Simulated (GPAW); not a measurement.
# Quasiparticle gap of MoSe2 (P6_3/mmc) in GPAW, part 2 of 2

Aim: the G0W0 gap of MoSe2 (P6_3/mmc) on PBE, step by step.

GPAW 26.7.0; PBE and many-body steps on it, plane waves. Known limits of the many-body steps: not at the basis limit; no spin-orbit coupling; coarse k mesh.

So far. Step 3 (Bands along the symmetry lines): The gap is 0.869 eV, as in the run before at this level. Step 4 (Empty states on the mesh, 6×6×1 mesh, 284 bands): On this mesh the gap is 0.869 eV.

The database entry behind the starting cell has ideal inner coordinates that were not refined, so it need not match the best structure at ambient conditions.

### 5. Screening and self-energy, 6×6×1 mesh, 274 bands, screening to 100 eV

Now the one-shot GW correction: screening in the RPA, then the self-energy of the levels asked for.

This step: G0W0 on PBE, plane waves, PAW.

The input, run.py:

```python
import json
import numpy as np
from gpaw.mpi import world
from gpaw.response.g0w0 import G0W0

gw = G0W0('full.gpw',
    filename='gw',
    kpts=[0, 4],
    bands=(24, 28),
    ecut=100,
    nbands=274,
    integrate_gamma='WS',
    ppa=True)
gw.calculate()
res = {mode: {k: v for k, v in r.items() if k != 'sigma_eskwn'}
       for mode, r in gw.all_results.items()}

if world.rank == 0:
    with open('result.json', 'w') as f:
        json.dump(res, f, default=lambda x: x.tolist())
```

The run is started by

```
$ mpirun -n 4 gpaw python run.py
```

Numbers of over 12 decimals in the logs are rounded to 6 here.

The log of the run:

```text
Using integrator: PointIntegrator
FrequencyGridDescriptor(from 0.000+0.000j to 0.000+27.211j eV, 2 points)
Nonperiodic BCs:  [False False False]
Using integrator: PointIntegrator
FrequencyGridDescriptor(from 0.000+0.000j to 0.000+27.211j eV, 2 points)
Nonperiodic BCs:  [False False False]
  ___  _ _ _
 |   || | | |
 | | || | | |
 |__ ||_____|
 |___|

BZ k-points: Symmetries present (total): 12

  [... matrices ...]
36 k-points: 6 x 6 x 1 Monkhorst-Pack grid + [1/12,1/12,0.000000]
7 k-points in the irreducible part of the Brillouin zone
       k-points in crystal coordinates                weights
   0:     0.00000000    0.00000000    0.00000000          1/36
   1:     0.16666667    0.00000000    0.00000000          6/36
   2:     0.33333333   -0.16666667    0.00000000          6/36
   3:     0.33333333    0.00000000    0.00000000          6/36
   4:     0.33333333    0.33333333    0.00000000          2/36
   5:     0.50000000    0.33333333    0.00000000         12/36
   6:     0.50000000    0.50000000    0.00000000          3/36

Distributing spins, k-points and bands (1 x 2 x 4) over 4 processes
Number of blocks: 1

Quasi particle states:
k-points (IBZ indices): [0, 4]
Band range: (24, 28)
  [... matrices ...]
Computational parameters:
Plane wave cut-off: 100 eV
Number of bands: 274
Coulomb cutoff: None
Broadening: 0.1 eV

fxc modes: GW
Kernel: RPA
Using Godby-Needs plasmon-pole approximation:
  Fitting energy: i*E0, E0 = 1.000 Hartree
Summing all q:

Calculating screened Coulomb potential
No Coulomb truncation
FrequencyGridDescriptor(from 0.000+0.000j to 0.000+27.211j eV, 2 points)
Removing empty qpoint cache files...

Calculating chi0 body with:
    Ground state adapter containing:
    Number of spins: 1
    Number of kpoints: 36
    Number of irreducible kpoints: 7
    Number of completely occupied states: 26
    Number of partially occupied states: 26
    Occupied states memory: 8.2265625 M / cpu

    Linear response parametrization:
    q_c: [1.3877787807814457e-17, 1.3877787807814457e-17, 0.0]
    Number of frequency points: 2
    Planewave cutoff: 100.0
    Number of bands: 274
    Number of planewaves: 291
    Broadening (eta): 1e-06
    comm.size: 4
    kncomm.size: 4
    blockcomm.size: 1

    Memory estimate of potentially large arrays:
        chi0_wGG: 2.584259 M / cpu
Integrating chi0 body.

Symmetries of q_c:
    Direct symmetries (Uq -> q): 12
    Indirect symmetries (TUq -> q): 0
In total 12 allowed symmetries.

  [... matrices ...]
7 groups of equivalent kpoints. 80.555556% reduction.

Integral kind: response function
Integrating chi0 head and wings.

Symmetries of q_c:
    Direct symmetries (Uq -> q): 12
    Indirect symmetries (TUq -> q): 0
In total 12 allowed symmetries.

  [... matrices ...]
7 groups of equivalent kpoints. 80.555556% reduction.

Integral kind: response function wings

Calculating chi0 body with:
    Ground state adapter containing:
    Number of spins: 1
    Number of kpoints: 36
    Number of irreducible kpoints: 7
    Number of completely occupied states: 26
    Number of partially occupied states: 26
[... the further q-points ...]

Results:
f:      Occupation numbers
eps:     KS-eigenvalues [eV]
vxc:     KS vxc [eV]
exx:     Exact exchange [eV]
sigma:   Self-energies [eV]
dsigma:  Self-energy derivatives
Z:       Renormalization factors
qp:      QP-energies [eV]

k-point 0 (0): (0.000, 0.000, 0.000)                GW
band       f     eps     vxc     exx   sigma  dsigma       Z      qp
                                                                   GW
  24   1.000   7.571 -15.830 -17.943   1.747  -0.260   0.794   7.280
  25   1.000   8.447 -19.227 -19.626   0.895  -0.284   0.779   8.833
  26   0.000  10.848 -18.266 -13.870  -3.515  -0.271   0.787  11.542
  27   0.000  10.848 -18.266 -13.870  -3.515  -0.271   0.787  11.542

k-point 1 (4): (0.333, 0.333, 0.000)                GW
band       f     eps     vxc     exx   sigma  dsigma       Z      qp
                                                                   GW
  24   1.000   7.784 -18.453 -18.791   0.845  -0.287   0.777   8.179
  25   1.000   7.955 -19.052 -19.298   0.821  -0.288   0.776   8.402
  26   0.000   9.315 -20.344 -16.059  -3.035  -0.293   0.774  10.282
  27   0.000   9.315 -20.344 -16.059  -3.035  -0.293   0.774  10.282
```

Run time: 2.9 min. Hardware: 4 MPI ranks of Intel Xeon Platinum 8259CL at 2.50GHz (Skylake/Cascade Lake), shared host; peak memory 1.9 GiB; 12 min of CPU time.

This step gave:

| Property | Result |
| --- | --- |
| G0W0 gap on the points computed | 1.449 eV |
| least direct G0W0 gap on the computed points | 1.881 eV |
| Z at the valence top | 0.7790 |
| Z at the conduction bottom | 0.7736 |
| starting gap on the mesh | 0.8685 eV |
| k of the valence top | 0, 0, 0 |
| k of the conduction bottom | 0.3333, 0.3333, 0 |

The gap on the mesh goes from 0.87 eV to 1.45 eV, a correction of +0.58 eV.

Limits: finite bands, cutoff and mesh; no spin-orbit coupling; coarse k mesh. v1 is the top filled band, c1 the lowest empty one. Levels before and after the correction, in eV, zero at the valence-band top of each column:

|  | conduction bottom | valence top |
| --- | --- | --- |
| Kohn-Sham | 0.87 | 0.00 |
| G0W0 | 1.45 | 0.00 |

|  | level | energy (eV) |
| --- | --- | --- |
| Kohn-Sham | Γ v2 | -0.876 |
| Kohn-Sham | Γ v1 | 0.000 |
| Kohn-Sham | Γ c1-c2 | 2.401 |
| Kohn-Sham | (0.333 0.333 0) v2 | -0.662 |
| Kohn-Sham | (0.333 0.333 0) v1 | -0.492 |
| Kohn-Sham | (0.333 0.333 0) c1-c2 | 0.869 |
| G0W0 | Γ v2 | -1.553 |
| G0W0 | Γ v1 | 0.000 |
| G0W0 | Γ c1-c2 | 2.709 |
| G0W0 | (0.333 0.333 0) v2 | -0.654 |
| G0W0 | (0.333 0.333 0) v1 | -0.431 |
| G0W0 | (0.333 0.333 0) c1-c2 | 1.449 |

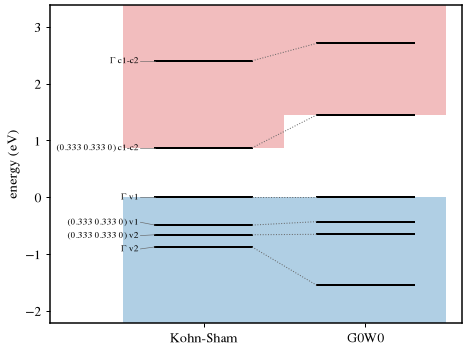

Levels before and after the correction. Shaded: valence and conduction bands.

### 6. Where the time went

Times are wall times on 4 MPI ranks of Intel Xeon Platinum 8259CL at 2.50GHz (Skylake/Cascade Lake), shared host, good to a factor of about two.

| step | time | share | memory (GiB) |
| --- | --- | --- | --- |
| ground state | 19 s | 7 % | 0.82 |
| bands along the symmetry lines | 33 s | 13 % | 0.98 |
| empty states on the mesh | 33 s | 13 % | 2.7 |
| screening and self-energy | 2.9 min | 67 % | 1.9 |

### 7. Summary of results

```json
{
 "PBE gap": "0.87 eV, indirect",
 "G0W0 gap on the mesh": "1.45 eV",
 "GW settings": "6×6×1 mesh, 274 bands, screening to 100 eV, Godby-Needs plasmon pole",
 "known limits": "not at the basis limit; no spin-orbit coupling; coarse k mesh"
}
```

G0W0 moves the gap on the mesh from 0.87 eV to 1.45 eV (+0.58 eV), with Z of 0.78 and 0.77 at the edges. Only 2 of the mesh's irreducible points were corrected, so a valley elsewhere could overtake. The dearest step here is «screening and self-energy». Bands and cutoff are finite, so the gap is not at the basis limit. The miss can reach some tenths of an eV and take either sign; the mesh is an error of its own. These stock PAW sets were not made for GW; the filled d or f shell of Se lies in the frozen core, which bears on start and correction. In the G0W0 run levels were corrected at 2 k points alone, so a gap called «on the mesh» is the least over those, and an edge elsewhere would be missed. The 6×6×1 mesh is coarse for this cell, which bears on the long-range parts of exchange and screening. The many-body steps are scalar-relativistic: spin-orbit coupling is not in them.

[Paths, hosts, dates, memory and timing lines, banners, echoed tables and standing remarks are left out of the program output.]

[Logs are printed without paths, hosts, clocks, repeated set-up lines and the standing remarks that a program may print on its own settings, such as how far it seeks lower states.]

[Runs of the session that timed out or met a known fault of the program may be left out.]

[Hosts, paths, dates, database ids (printed as entryN), source tags and the programs' standing remarks are cut or masked in the printed files.]
